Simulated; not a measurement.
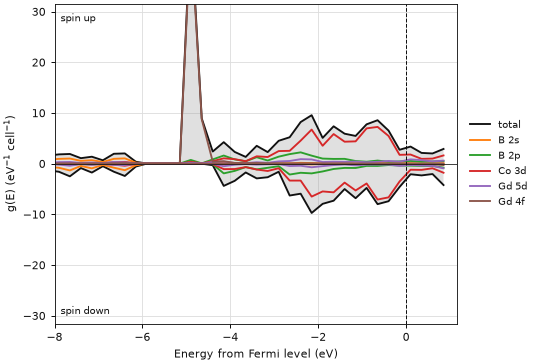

Density of states. Energies are counted from the Fermi level. The partial curves are projected on Löwdin-orthogonalised atomic shells. Spin-down states are drawn negative.

System: GdCo₂B₂, space group I4/mmm, 10 atoms in the cell.

Method: DFT with r2SCAN, PAW plane waves, spin-polarised, 2×5×5 k mesh.

Question: What is the density of states at the Fermi level?

Answer: It is a metal. The density of states at the Fermi level isn't well fixed here: it changes fast, and within 0.3 eV it runs from 4.6 to 11 per eV and cell.

Question: Is the cell magnetic? Give the net moment.

Answer: The two spin channels differ: the cell has a net moment of 14.6 μB, with spin up in the majority.

Question: Which states dominate at the Fermi level?

Answer: By projected weight, the states within 0.3 eV of the Fermi level are Co 3d (65 %), Gd 5d (15 %) and B 2p (15 %).

The run may have settled in a state above the lowest, so this need not be the ground state. The atoms aren't at rest in this cell (largest force 2.2 eV/Å), so the relaxed material can differ. The cell is at −23 GPa in this functional. Spin-orbit coupling is left out, which matters for Gd.

Timing: the run behind this (10 atoms in its input) took 62 s (wall time) on 2 threads (processor not recorded). The program was a development build.
